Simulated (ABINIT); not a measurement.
Run report: Y, optical-spectrum calculation (part 1 of 2)

- system: Y (2 atoms in the cell)
- method: Kohn-Sham DFT of a periodic cell, PBEsol, PseudoDojo NC SR PBEsol v0.4.1 standard, no spin polarisation (ABINIT 10.8.3)

The structure derives from an entry of the Crystallography Open Database.

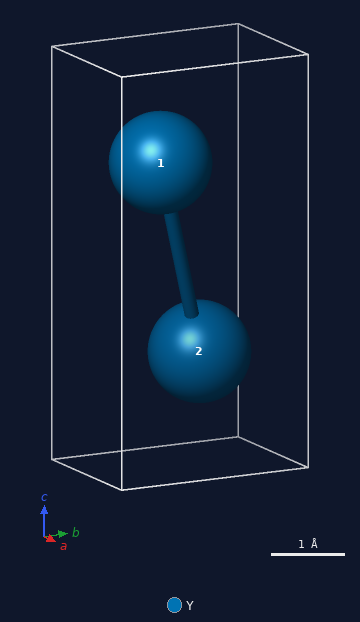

**Figure 1.** The structure (ball-and-stick view of the cell of the calculation, seen slightly off an axis; atoms are numbered from 1 in the order of the input).

Input
```
# Datasets
ndtset 3

# Pseudopotentials
pp_dirpath "./"
pseudos "Y.upf"

# Structure
acell 3*1.0
rprim
     6.8925870670     0.0000000000     0.0000000000
    -3.4462935335     5.9691554979     0.0000000000
     0.0000000000     0.0000000000    10.8292645298
ntypat 1
znucl 39
natom 2
typat 1 1
xred
            2/3            1/3            3/4
            1/3            2/3            1/4

# Plane-wave basis
ecut 30.0

# k points
ngkpt 12 12 8
nshiftk 1
shiftk 0.0 0.0 0.5
istwfk *1

# Exchange and correlation
ixc -116133

# Bands and occupations
occopt 6
tsmear 0.2 eV

# SCF cycle
nstep 80

# Output
iomode 3
prteig 0
prtebands 0

# Dataset 1: ground state
nband1 15
tolvrs1 1.0e-12
prtden1 1
prtwf1 0
kptopt1 1

# Dataset 2: empty bands at fixed density
iscf2 -3
getden2 1
nband2 23
nbdbuf2 4
tolwfr2 1.0e-12
nstep2 120
prtden2 0
kptopt2 1

# Dataset 3: wave functions and velocity matrix elements in the full zone
optdriver3 8
wfk_task3 "wfk_optics_fullbz"
getwfk3 2
nband3 19
kptopt3 1
prtevk3 1
inclvkb3 2
```

File optic.abi
```
&FILES
 ddkfile_1 = 'runo_DS3_1_EVK.nc',
 ddkfile_2 = 'runo_DS3_2_EVK.nc',
 ddkfile_3 = 'runo_DS3_3_EVK.nc',
 wfkfile = 'runo_DS3_WFK.nc'
/
&PARAMETERS
 broadening = 0.003675,
 domega = 0.002,
 maxomega = 0.8,
 scissor = 0.000000,
 tolerance = 0.002
/
&COMPUTATIONS
 num_lin_comp = 2,
 lin_comp = 11,33,
 num_nonlin_comp = 0
/
```

Launch command:
```bash
abinit run.abi > log 2>&1
optic optic.abi > optic.log 2>&1
```

The program's output
```
.Version 10.8.3 of ABINIT
 DATASET    1 : space group P6_3/m m c (#194); Bravais hP (primitive hexag.)
================================================================================
 Values of the parameters that define the memory need for DATASET  1.
     intxc =       0    ionmov =       0      iscf =       7    lmnmax =       6
     lnmax =       6     mgfft =      54  mpssoang =       3    mqgrid =    3001
     natom =       2  nloc_mem =       1    nspden =       1   nspinor =       1
    nsppol =       1      nsym =      24    n1xccc =    2501    ntypat =       1
    occopt =       6   xclevel =       2
       mpw =        3542          nfft =       69984          nkpt =          76
================================================================================
================================================================================

 DATASET    2 : space group P6_3/m m c (#194); Bravais hP (primitive hexag.)
================================================================================
 Values of the parameters that define the memory need for DATASET  2.
     intxc =       0    ionmov =       0      iscf =      -3    lmnmax =       6
     lnmax =       6     mgfft =      54  mpssoang =       3    mqgrid =    3001
     natom =       2  nloc_mem =       1    nspden =       1   nspinor =       1
    nsppol =       1      nsym =      24    n1xccc =    2501    ntypat =       1
    occopt =       6   xclevel =       2
       mpw =        3542          nfft =       69984          nkpt =          76
================================================================================
================================================================================

 DATASET    3 : space group P6_3/m m c (#194); Bravais hP (primitive hexag.)
================================================================================
 Values of the parameters that define the memory need for DATASET  3.
     intxc =       0    ionmov =       0      iscf =       7    lmnmax =       6
     lnmax =       6     mgfft =      54  mpssoang =       3    mqgrid =    3001
     natom =       2  nloc_mem =       1    nspden =       1   nspinor =       1
    nsppol =       1      nsym =      24    n1xccc =    2501    ntypat =       1
    occopt =       6   xclevel =       2
       mpw =        3542          nfft =       69984          nkpt =          76
================================================================================
================================================================================

--------------------------------------------------------------------------------
------------- Echo of variables that govern the present computation ------------
--------------------------------------------------------------------------------
 -outvars: echo values of preprocessed input variables --------
            acell      1.0000000000E+00  1.0000000000E+00  1.0000000000E+00 Bohr
              amu      8.89058500E+01
             ecut      3.00000000E+01 Hartree
           getden1          0
           getden2          1
           getden3          0
           getwfk1          0
           getwfk2          0
           getwfk3          2
             iscf1          7
             iscf2         -3
             iscf3          7
              ixc     -116133
           jdtset        1    2    3
                       outvar_i_n : Printing only first  50 k-points.
         kptrlatt       12    0    0      0   12    0      0    0    8
          kptrlen      8.27110448E+01
            natom           2
            nband1         15
            nband2         23
            nband3         19
           nbdbuf1          0
           nbdbuf2          4
           nbdbuf3          0
           ndtset           3
            ngfft          36      36      54
             nkpt          76
            nstep1         80
            nstep2        120
            nstep3         80
             nsym          24
           ntypat           1
                       prtocc : prtvol=0, do not print more k-points.
                       prtocc : prtvol=0, do not print more k-points.
                       prtocc : prtvol=0, do not print more k-points.
           occopt           6
        optdriver1          0
        optdriver2          0
        optdriver3          8
           prtden1          1
           prtden2          0
           prtden3          1
        prtebands           0
           prteig           0
           prtevk1          0
           prtevk2          0
           prtevk3          1
            prtwf1          0
            prtwf2          1
            prtwf3          1
            rprim      6.8925870670E+00  0.0000000000E+00  0.0000000000E+00
                      -3.4462935335E+00  5.9691554979E+00  0.0000000000E+00
                       0.0000000000E+00  0.0000000000E+00  1.0829264530E+01
           shiftk      0.00000000E+00  0.00000000E+00  5.00000000E-01
          spgroup         194
           tolvrs1     1.00000000E-12
           tolvrs2     0.00000000E+00
           tolvrs3     0.00000000E+00
           tolwfr1     0.00000000E+00
           tolwfr2     1.00000000E-12
           tolwfr3     0.00000000E+00
           tsmear      7.34986444E-03 Hartree
            typat      1  1
         wfk_task1          0
         wfk_task2          0
         wfk_task3          7
                       outvars : Printing only first  50 k-points.
           xangst      1.8236999988E+00  1.0529136852E+00  4.2979499971E+00
                      -6.7490457622E-17  2.1058273705E+00  1.4326499990E+00
            xcart      3.4462935335E+00  1.9897184993E+00  8.1219483974E+00
                      -1.2753848102E-16  3.9794369986E+00  2.7073161324E+00
             xred      6.6666666667E-01  3.3333333333E-01  7.5000000000E-01
                       3.3333333333E-01  6.6666666667E-01  2.5000000000E-01
            znucl       39.00000

================================================================================

 chkinp: Checking input parameters for consistency, jdtset=   1.

 chkinp: Checking input parameters for consistency, jdtset=   2.

 chkinp: Checking input parameters for consistency, jdtset=   3.

================================================================================
== DATASET  1 ==================================================================

--- !DatasetInfo
iteration_state: {dtset: 1, }
dimensions: {natom: 2, nkpt: 76, mband: 15, nsppol: 1, nspinor: 1, nspden: 1, mpw: 3542, }
cutoff_energies: {ecut:  30.0, pawecutdg:  -1.0, }
electrons: {nelect:   2.20000000E+01, charge:   0.00000000E+00, occopt:   6.00000000E+00, tsmear:   7.34986444E-03, }
meta: {optdriver: 0, ionmov: 0, optcell: 0, iscf: 7, paral_kgb: 0, }
...

 Real(R)+Recip(G) space primitive vectors, cartesian coordinates (Bohr,Bohr^-1):
 R(1)=  6.8925871  0.0000000  0.0000000  G(1)=  0.1450834  0.0837639  0.0000000
 R(2)= -3.4462935  5.9691555  0.0000000  G(2)=  0.0000000  0.1675279  0.0000000
 R(3)=  0.0000000  0.0000000 10.8292645  G(3)=  0.0000000  0.0000000  0.0923424
 Unit cell volume ucvol=  4.4554761E+02 bohr^3
 Angles (23,13,12)=  9.00000000E+01  9.00000000E+01  1.20000000E+02 degrees

 getcut: wavevector=  0.0000  0.0000  0.0000  ngfft=  36  36  54
         ecut(hartree)=     30.000   => boxcut(ratio)=   2.02241

--- Pseudopotential description ------------------------------------------------
- pspini: atom type   1  psp file is ./Y.upf
  39.00000  11.00000  180301                  znucl, zion, pspdat
12 -116133 2 -1 1746                          pspcod,pspxc,lmax,lloc,mmax
     nproj     2     2     2

   8.16107853E+02                                ecore*ucvol(ha*bohr**3)
--------------------------------------------------------------------------------

================================================================================

--- !BeginCycle
iteration_state: {dtset: 1, }
solver: {iscf: 7, nstep: 80, nline: 4, wfoptalg: 0, }
tolerances: {tolvrs: 1.00E-12, }
...

     iter   Etot(hartree)      deltaE(h)  residm     vres2
 ETOT  1  -81.522820272140    -8.152E+01 7.085E-02 7.238E+00
 ETOT  2  -81.561537936563    -3.872E-02 6.332E-03 4.152E-02
 ETOT  3  -81.561554218575    -1.628E-05 1.852E-03 1.413E-03
 ETOT  4  -81.561554780175    -5.616E-07 1.635E-03 1.785E-05
 ETOT  5  -81.561554802708    -2.253E-08 1.573E-03 2.587E-07
 ETOT  6  -81.561554803880    -1.172E-09 2.209E-03 1.299E-08
 ETOT  7  -81.561554803948    -6.825E-11 6.619E-04 1.378E-09
 ETOT  8  -81.561554803954    -5.883E-12 8.022E-04 3.338E-11
 ETOT  9  -81.561554803954     1.279E-13 3.433E-04 4.173E-12
 ETOT 10  -81.561554803952     1.563E-12 3.355E-04 2.452E-15

 At SCF step   10       vres2   =  2.45E-15 < tolvrs=  1.00E-12 =>converged.

 Cartesian components of stress tensor (hartree/bohr^3)
  sigma(1 1)=  8.16002172E-05  sigma(3 2)=  0.00000000E+00
  sigma(2 2)=  8.16002171E-05  sigma(3 1)=  0.00000000E+00
  sigma(3 3)=  1.06168872E-04  sigma(2 1)=  0.00000000E+00
```
